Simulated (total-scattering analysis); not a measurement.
# Structure factor of glassy 63SiO₂–13GeO₂–24Nd₂O₃ (mol %)

601 atoms of glassy 63SiO₂–13GeO₂–24Nd₂O₃ (mol %) at 300 K were simulated by classical molecular dynamics, Morse and Coulomb pair potential with partial charges (Pedone, Malavasi, Menziani, Cormack and Segre, J. Phys. Chem. B 110, 11780 (2006)). The density is 4.70 g/cm³, the mean pressure 3.0 GPa. All curves are averages over 8.0 ps. How it was made: 601 atoms placed at random at 4.16 g/cm³, melted at 3500 K for 8 ps, cooled at 200 K/ps. So fast a quench leaves no time for crystals.

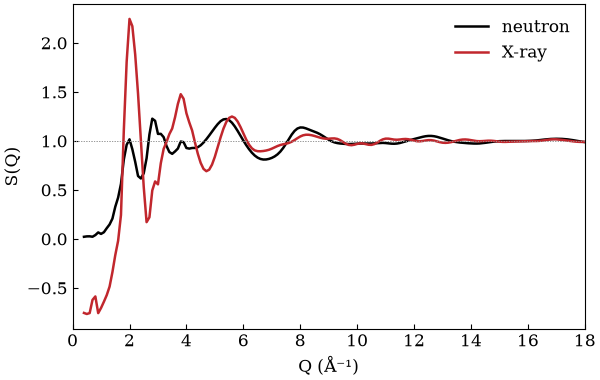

The X-ray curve is highest at Q = 2.02 Å⁻¹ (S ≈ 2.3), the neutron curve at 2.84 Å⁻¹ (S ≈ 1.3). The two differ because they weigh the pairs of atoms differently: Nd–Nd counts for 23 % with X-rays (at Q = 0, by the numbers of electrons) and 3 % with neutrons, O–O for 9 % and 40 %. A peak at 2.02 Å⁻¹, the first clear one of the X-ray curve, means a repeat length of 2π/2.02 = 3.11 Å. S(Q) may fall below zero in this (Faber–Ziman) form, because a smooth part from the difference between the atoms, ⟨f²⟩ − ⟨f⟩², is taken off first.

| pair (the largest shares) | share for X-rays at Q = 0 (%) | share for neutrons (%) |
| --- | --- | --- |
| O–O | 9.1 | 40.4 |
| Nd–O | 28.8 | 23.2 |
| Nd–Nd | 22.9 | 3.3 |
| Si–O | 8.9 | 16.3 |
| Nd–Si | 14.2 | 4.7 |
| Nd–Ge | 6.9 | 1.9 |

Run time: 45 s on 1 thread of Arm Neoverse V2, shared host (LAMMPS, dynamics of 19607 steps in all, Nd82Si109Ge23O387, 601 atoms).
